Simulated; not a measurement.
# NiF: one candidate of a structure search

Aim: relax a trial structure of NiF and see where it ends.

Method: DFT PBE, scalar-relativistic, plane waves, PAW.

**1. The structure to begin with**

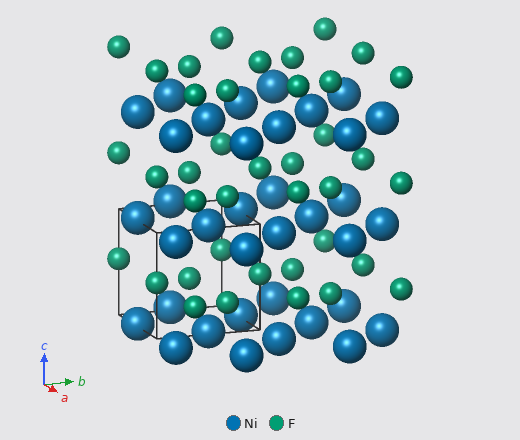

The starting structure, seen slightly off an axis (nickel blue, fluorine teal). 2×2×3 cells are drawn. Atoms on the faces are drawn again on the opposite ones.

Coordinates:

```cif
data_structure
_symmetry_space_group_name_H-M 'P4mm'
_symmetry_Int_Tables_number 99
_cell_length_a 3.5236
_cell_length_b 3.5236
_cell_length_c 3.4906
_cell_angle_alpha 90.000
_cell_angle_beta 90.000
_cell_angle_gamma 90.000
_cell_volume 43.34
loop_
_atom_site_label
_atom_site_type_symbol
_atom_site_symmetry_multiplicity
_atom_site_Wyckoff_symbol
_atom_site_fract_x
_atom_site_fract_y
_atom_site_fract_z
_atom_site_occupancy
Ni1 Ni 2 c 0.00000 0.50000 0.02816 1
F1 F 1 b 0.50000 0.50000 0.41505 1
F2 F 1 a 0.00000 0.00000 0.52863 1
```

A structure generator made this guess: RuPt type (P4/mmm) distorted into a subgroup (P4mm, No. 99). Lengths come from tabulated atomic sizes and are only a guess.

**2. A first look at the guess**

Contents of input.yaml:

```yaml
crystal:
  lattice:
    - [3.52361469, 0.0, 0.0]
    - [0.0, 3.52361469, 0.0]
    - [0.0, 0.0, 3.4905545]
  atoms:
    - { symbol: Ni, position: [0.0, 0.5, 0.02816013], spin: 2.0 }
    - { symbol: Ni, position: [0.5, 0.0, 0.02816013], spin: 2.0 }
    - { symbol: F, position: [0.5, 0.5, 0.41504622] }
    - { symbol: F, position: [0.0, 0.0, 0.52863353] }
basis:
  ecutwfc: 420
kpoints:
  mp_grid: { grid: [6, 6, 6] }
hamiltonian:
  xc: pbe
scf:
  occupations: { method: gaussian, width: 0.1 }
  lower_state_search: "off"
output:
  forces: true
  stress: true
  eigenvalues: true
  populations: true
magnetization:
  spin_polarized: true
```

Launch:

```bash
> dft run input.yaml --threads 1 --pin off --max-ram 2560MiB --backend cpu --events-out ev --progress --plain --runs-dir out
```

Standard output (excerpt; [...] marks lines left out):

```text
Warning: RAYON_NUM_THREADS=1 ignored (pool sized by the plan → 1); use --threads N
[...]
Pseudopotentials: kind: paw
Pseudopotential: Ni, paw, valence charge 18, recommended cutoff 420 eV (normal), Ni.paw
Pseudopotential: F, paw, valence charge 7, recommended cutoff 420 eV (normal), F.paw
Functional definition: PBE
[...]
Crystal: 4 atoms, lattice volume = 43.338 Å³
Basis set: ecut = 420 eV, 847 PW (Γ), exchange–correlation on 48×48×48 points (8 copies of the dense FFT grid, shifted against one another)
Bands: 33, of which v1, the nominal top of the filled ones, is band 25 counted from 1 (24 counted from 0)
Symmetry: 8 space group operations
Space group: P4mm (ITA 99), of the structure as read, at distance tolerance 3.5e-5 Å
[...]
Fermi energy:    10.885018 eV
[...]
--- Forces (eV/Å), atoms counted from 1 ---
  atom   1  Ni    -0.00000000     0.00000000     0.05850929
  atom   2  Ni    -0.00000000     0.00000000     0.05850929
  atom   3  F     -0.00000000     0.00000000    -0.46369282
  atom   4  F     -0.00000000     0.00000000     0.34653608
[...]
--- Stress (GPa, compression-positive) ---
        2.675729       0.000000      -0.000000
        0.000000       2.675729       0.000000
       -0.000000       0.000000      -4.180819
  P = ⅓ Tr σ = 0.3902 GPa (3.902 kbar)
--- Band table (eV; the first three rows and the last of 80) ---
[...]
--- Löwdin populations: 4 sites ---
  site symbol       q [e]    m [muB]
     0     Ni     17.2827     1.0697
     1     Ni     17.2827     1.0697
     2      F      7.5749     0.0711
     3      F      7.6066     0.0092
  spilling = 0.005063 (of n_electrons = 50.000000)
```

Wall time 17 s (1 thread of Intel Xeon at 2.70GHz, shared host); peak memory 0.41 GiB.

Site by site:

```tsv
atom	moment in the atom's sphere (μB)	Löwdin electrons
Ni1	1.07	17.28
Ni2	1.07	17.28
F3	0.06	7.57
F4	0.00	7.61
```

The Löwdin counts miss 0.25 of the 50 electrons, which the atomic orbitals do not span, so they are no charges.

From the probe: pressure 0.4 GPa, largest force 0.46 eV/Å, gap on this mesh none (metal). A guess like this is first relaxed loosely on the coarse mesh.

(Part 1 of 3 ends here.)
